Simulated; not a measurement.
**CH₄O₃Si: single points with varied inputs**

How do the results and run time of CH₄O₃Si respond when the settings are drawn wide?

Program: an electronic-structure code, Gaussian basis. Level of theory: the settings change from run to run. These are calculated values, not measurements.

**1. The geometry**

An earlier PBE0-D4 in a triple-zeta def2 set relaxation fixed the geometry.

SMILES `O[SiH]1OCO1`, 9 atoms, charge 0, spin multiplicity 1.

Atoms are counted from 1 here; the program's logs count them from 0.

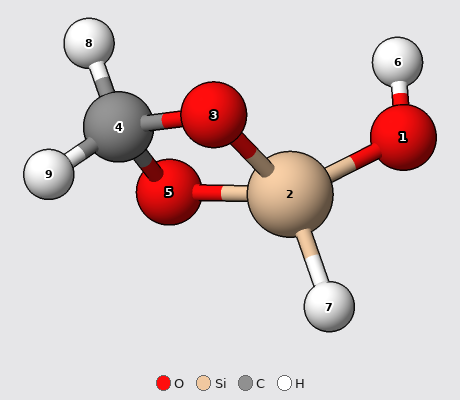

The geometry (oxygen red, silicon light orange, carbon grey, hydrogen white); atoms are numbered from 1 in the order of the file.

Geometry (Å):

```xyz
9

O     1.1476   -1.5714    0.8878
Si   -0.1329   -0.8487    0.2099
O    -0.5913    0.6371    0.8031
C    -0.3573    1.1745   -0.4987
O     0.1139    0.0175   -1.1896
H     1.9510   -1.0623    1.0138
H    -1.1630   -1.8967    0.1713
H     0.4062    1.9584   -0.4722
H    -1.2858    1.5452   -0.9426
```

**2. LC-wPBE/pcseg-2**

This run has charge +1, multiplicity 2.

The input, in.yaml:

```yaml
crystal:
  periodic: [false, false, false]
  atoms:
    - {symbol: O, position_ang: [1.147612, -1.571389, 0.887848]}
    - {symbol: Si, position_ang: [-0.132921, -0.848714, 0.209934]}
    - {symbol: O, position_ang: [-0.591318, 0.637147, 0.803086]}
    - {symbol: C, position_ang: [-0.357300, 1.174506, -0.498672]}
    - {symbol: O, position_ang: [0.113868, 0.017455, -1.189562]}
    - {symbol: H, position_ang: [1.951045, -1.062276, 1.013844]}
    - {symbol: H, position_ang: [-1.162957, -1.896740, 0.171337]}
    - {symbol: H, position_ang: [0.406213, 1.958369, -0.472243]}
    - {symbol: H, position_ang: [-1.285842, 1.545242, -0.942573]}
basis:
  gaussian: {orbitals: pcseg-2}
total_charge: 1
magnetization: {spin_polarized: true, initial_magnetization: 1}
hamiltonian: {xc: {name: LC-wPBE}}
output: {forces: true}
```

Command:

```
> dft run in.yaml --threads 2 --pin off --events-out ev --progress --plain --max-ram 4352MiB
```

Standard output (excerpt; [...] marks lines left out):

```text
Functional definition: LC-wPBE
  name "LC-wPBE"
  cite "Vydrov & Scuseria, J. Chem. Phys. 125, 234109 (2006) doi:10.1063/1.2409292"
  cite "Heyd & Scuseria, J. Chem. Phys. 120, 7274 (2004) doi:10.1063/1.1668634"
  cite "Ernzerhof & Perdew, J. Chem. Phys. 109, 3313 (1998) doi:10.1063/1.476928"
  cite "Perdew, Burke & Ernzerhof, Phys. Rev. Lett. 77, 3865 (1996) doi:10.1103/PhysRevLett.77.3865"
  parent pbe
[...]
1088 factors; their error is unknown
335 factors; integrals over basis functions are off by at most 4.9e-5 eV
[...]
mean field -15109.51188935 eV, -555.2643203387 hartree, gradient 6.2e-6 eV, S^2 0.755800; 4 other end points of the search recorded, 0 dependent functions left out
[...]
reference -15109.51188936 eV, -555.2643203389 hartree; 24, 23 occupied and 186, 187 virtual orbitals, 1088 factors
Total energy: -15109.51188936 eV, -555.2643203389 hartree
Atom 0 at     1.147612    -1.571389     0.887848 Å, force    -0.831888     1.087230    -0.632517 eV/Å
Atom 1 at    -0.132921    -0.848714     0.209934 Å, force     1.079650    -3.527952     1.479248 eV/Å
Atom 2 at    -0.591318     0.637147     0.803086 Å, force    -0.022609     2.339035    -1.302854 eV/Å
Atom 3 at    -0.357300     1.174506    -0.498672 Å, force     0.167863    -4.012910     1.307371 eV/Å
Atom 4 at     0.113868     0.017455    -1.189562 Å, force    -0.351293     2.627877    -0.374120 eV/Å
Atom 5 at     1.951045    -1.062276     1.013844 Å, force     0.359285    -0.167125     0.179124 eV/Å
Atom 6 at    -1.162957    -1.896740     0.171337 Å, force    -0.321922     0.428472    -0.247180 eV/Å
Atom 7 at     0.406213     1.958369    -0.472243 Å, force     0.352146     0.681513    -0.087323 eV/Å
Atom 8 at    -1.285842     1.545242    -0.942573 Å, force    -0.431231     0.543860    -0.321748 eV/Å
Dipole moment:    -0.075922     0.682165    -0.239018 e Å
```

It took 39 s on 2 threads of Intel Xeon Platinum 8259CL at 2.50GHz, shared host; peak memory 0.67 GiB.

Largest force 4.224 eV/Å, ⟨S²⟩ 0.756.

**3. SPW92/pcseg-2**

Changes to in.yaml since step 2:

```diff
@@ -14,5 +14,3 @@
   gaussian: {orbitals: pcseg-2}
-total_charge: 1
-magnetization: {spin_polarized: true, initial_magnetization: 1}
-hamiltonian: {xc: {name: LC-wPBE}}
+hamiltonian: {xc: {name: SPW92}}
 output: {forces: true}
```

The command is unchanged.

Standard output (excerpt; [...] marks lines left out):

```text
Functional definition: SPW92
  name "SPW92"
  cite "Dirac, Proc. Camb. Phil. Soc. 26, 376 (1930) doi:10.1017/S0305004100016108"
  cite "Slater, Phys. Rev. 81, 385 (1951) doi:10.1103/PhysRev.81.385"
  cite "Perdew & Wang, Phys. Rev. B 45, 13244 (1992) doi:10.1103/PhysRevB.45.13244"
[...]
1088 factors; their error is unknown
[...]
mean field -15042.21095672 eV, -552.7910566827 hartree, gradient 1.8e-5 eV, S^2 0.000000; 0 other end points of the search recorded, 0 dependent functions left out
[...]
reference -15042.21100111 eV, -552.7910583138 hartree; 24, 24 occupied and 186, 186 virtual orbitals, 1088 factors
Total energy: -15042.21100111 eV, -552.7910583138 hartree
Atom 0 at     1.147612    -1.571389     0.887848 Å, force    -0.590679    -0.231122    -0.137156 eV/Å
Atom 1 at    -0.132921    -0.848714     0.209934 Å, force     0.167333     0.058284     0.041072 eV/Å
Atom 2 at    -0.591318     0.637147     0.803086 Å, force     0.008786     0.071064    -0.036363 eV/Å
Atom 3 at    -0.357300     1.174506    -0.498672 Å, force     0.077065    -0.465390     0.171985 eV/Å
Atom 4 at     0.113868     0.017455    -1.189562 Å, force    -0.001287     0.079906    -0.007903 eV/Å
Atom 5 at     1.951045    -1.062276     1.013844 Å, force     0.510674     0.286687     0.091565 eV/Å
Atom 6 at    -1.162957    -1.896740     0.171337 Å, force    -0.114305    -0.159034     0.009007 eV/Å
Atom 7 at     0.406213     1.958369    -0.472243 Å, force     0.248922     0.253047     0.009400 eV/Å
Atom 8 at    -1.285842     1.545242    -0.942573 Å, force    -0.306509     0.106558    -0.141606 eV/Å
Dipole moment:     0.173078     0.163392     0.010438 e Å
```

Run time: 3.9 s. Hardware: 2 threads of Intel Xeon Platinum 8259CL at 2.50GHz, shared host.

Largest force 0.649 eV/Å, dipole 1.14 D.

**4. PBE0-DH/def2-TZVP**

Set apart from the defaults: a grid of angular degree 23, a point charge of 1.00 e beside it, high accuracy.

Changes to in.yaml since step 3:

```diff
@@ -13,4 +13,4 @@
 basis:
-  gaussian: {orbitals: pcseg-2}
-hamiltonian: {xc: {name: SPW92}}
-output: {forces: true}
+  gaussian: {orbitals: def2-TZVP, final_grid: {core_spheres: 8, valence_spheres: 7, degree: 23}, point_charges: [{charge: 1.00, position_ang: [4.557, -0.578, -0.109]}]}
+hamiltonian: {xc: {name: PBE0-DH}}
+accuracy: high
```

The command is unchanged.

Standard output (excerpt; [...] marks lines left out):

```text
Functional definition: PBE0-DH
  name "PBE0-DH"
  cite "Brémond & Adamo, J. Chem. Phys. 135, 024106 (2011) doi:10.1063/1.3604569"
  cite "Perdew, Burke & Ernzerhof, Phys. Rev. Lett. 77, 3865 (1996) doi:10.1103/PhysRevLett.77.3865"
[...]
3383 factors; integrals over basis functions are off by at most 3.8e-9 eV
[...]
mean field -15111.09459083 eV, -555.3224835452 hartree, gradient 9.4e-8 eV, S^2 0.000000; 0 other end points of the search recorded, 0 dependent functions left out
9 core orbitals not correlated: weight in the atoms' cores, before any rotation towards them, 1.000 or more for the frozen orbitals, at most 0.000 for the correlated occupied ones
reference -15111.09459292 eV, -555.3224836222 hartree; 15, 15 occupied and 161, 161 virtual orbitals, 3383 factors
second order -32.18359455 eV of doubles, -0.00000000 eV of singles
Total energy: -15115.11754224 eV, -555.4703242828 hartree
```

It took 22 s on 2 threads of Intel Xeon Platinum 8259CL at 2.50GHz, shared host; peak memory 0.96 GiB.

**5. r2SCAN0/aug-pcseg-2**

Set apart from the defaults: unrestricted orbitals, a grid of angular degree 11, the search for lower states set to off.

Changes to in.yaml since step 4:

```diff
@@ -13,4 +13,6 @@
 basis:
-  gaussian: {orbitals: def2-TZVP, final_grid: {core_spheres: 8, valence_spheres: 7, degree: 23}, point_charges: [{charge: 1.00, position_ang: [4.557, -0.578, -0.109]}]}
-hamiltonian: {xc: {name: PBE0-DH}}
-accuracy: high
+  gaussian: {orbitals: aug-pcseg-2, final_grid: {core_spheres: 5, valence_spheres: 4, degree: 11}}
+magnetization: {spin_polarized: true, initial_magnetization: 0}
+hamiltonian: {xc: {name: r2SCAN0}}
+scf: {lower_state_search: off}
+output: {forces: true}
```

Same command.

Standard output (excerpt; [...] marks lines left out):

```text
Functional definition: r2SCAN0
  name "r2SCAN0"
  cite "Bursch, Neugebauer, Ehlert & Grimme, J. Chem. Phys. 156, 134105 (2022) doi:10.1063/5.0086040"
  cite "Furness, Kaplan, Ning, Perdew & Sun, J. Phys. Chem. Lett. 11, 8208 (2020) doi:10.1021/acs.jpclett.0c02405"
  cite "Furness, Kaplan, Ning, Perdew & Sun, J. Phys. Chem. Lett. 11, 9248 (2020) doi:10.1021/acs.jpclett.0c03077"
  parent r2scan
[...]
1377 factors; their error is unknown
[...]
mean field -15121.77526805 eV, -555.7149911936 hartree, gradient 3.9e-6 eV, S^2 0.000000; 0 other end points of the search recorded, 0 dependent functions left out
[...]
reference -15121.77528705 eV, -555.7149918916 hartree; 24, 24 occupied and 302, 302 virtual orbitals, 1377 factors
Total energy: -15121.77528705 eV, -555.7149918916 hartree
Atom 0 at     1.147612    -1.571389     0.887848 Å, force     0.057240     0.485748    -0.130803 eV/Å
Atom 1 at    -0.132921    -0.848714     0.209934 Å, force     0.145118     0.023869     0.043906 eV/Å
Atom 2 at    -0.591318     0.637147     0.803086 Å, force     0.034237    -0.191488    -0.217779 eV/Å
Atom 3 at    -0.357300     1.174506    -0.498672 Å, force     0.100891    -0.035092     0.046593 eV/Å
Atom 4 at     0.113868     0.017455    -1.189562 Å, force    -0.133433    -0.044162     0.255995 eV/Å
Atom 5 at     1.951045    -1.062276     1.013844 Å, force    -0.243697    -0.260641    -0.005184 eV/Å
Atom 6 at    -1.162957    -1.896740     0.171337 Å, force     0.083368     0.139837    -0.013984 eV/Å
Atom 7 at     0.406213     1.958369    -0.472243 Å, force    -0.190824    -0.163396    -0.016711 eV/Å
Atom 8 at    -1.285842     1.545242    -0.942573 Å, force     0.147099     0.045325     0.037967 eV/Å
Dipole moment:     0.165858     0.157284     0.009782 e Å
Checks for a lower state left out: stability, starts, cluster_reference, orbital_swaps, neighbouring_geometries, increment
```

Run time: 28 s. Hardware: 2 threads of Intel Xeon Platinum 8259CL at 2.50GHz, shared host; peak memory 1.2 GiB.

Largest force 0.506 eV/Å, dipole 1.10 D, ⟨S²⟩ 0.000.

**6. wPBEh/STO-3G**

Options: unrestricted orbitals.

Changes to in.yaml since step 5:

```diff
@@ -13,6 +13,4 @@
 basis:
-  gaussian: {orbitals: aug-pcseg-2, final_grid: {core_spheres: 5, valence_spheres: 4, degree: 11}}
+  gaussian: {orbitals: STO-3G}
 magnetization: {spin_polarized: true, initial_magnetization: 0}
-hamiltonian: {xc: {name: r2SCAN0}}
-scf: {lower_state_search: off}
-output: {forces: true}
+hamiltonian: {xc: {name: wPBEh}}
```

Launched as before.

Standard output (excerpt; [...] marks lines left out):

```text
Functional definition: wPBEh
  name "wPBEh"
  cite "Heyd, Scuseria & Ernzerhof, J. Chem. Phys. 118, 8207 (2003) doi:10.1063/1.1564060"
  cite "Krukau, Vydrov, Izmaylov & Scuseria, J. Chem. Phys. 125, 224106 (2006) doi:10.1063/1.2404663"
  cite "Heyd & Scuseria, J. Chem. Phys. 120, 7274 (2004) doi:10.1063/1.1668634"
  cite "Ernzerhof & Perdew, J. Chem. Phys. 109, 3313 (1998) doi:10.1063/1.476928"
  cite "Perdew, Burke & Ernzerhof, Phys. Rev. Lett. 77, 3865 (1996) doi:10.1103/PhysRevLett.77.3865"
  parent pbe
[...]
445 factors; integrals over basis functions are off by at most 4.1e-5 eV
70 factors; integrals over basis functions are off by at most 1.9e-7 eV
[...]
mean field -14922.42769188 eV, -548.3891028919 hartree, gradient 2.9e-5 eV, S^2 0.000000; 0 other end points of the search recorded, 0 dependent functions left out
reference -14922.42771235 eV, -548.3891036439 hartree; 24, 24 occupied and 9, 9 virtual orbitals, 445 factors
Total energy: -14922.42771235 eV, -548.3891036439 hartree
```

Run time: 2.2 s. Hardware: 2 threads of Intel Xeon Platinum 8259CL at 2.50GHz, shared host.

⟨S²⟩ 0.000.

(Continued in part 2 of 2.)
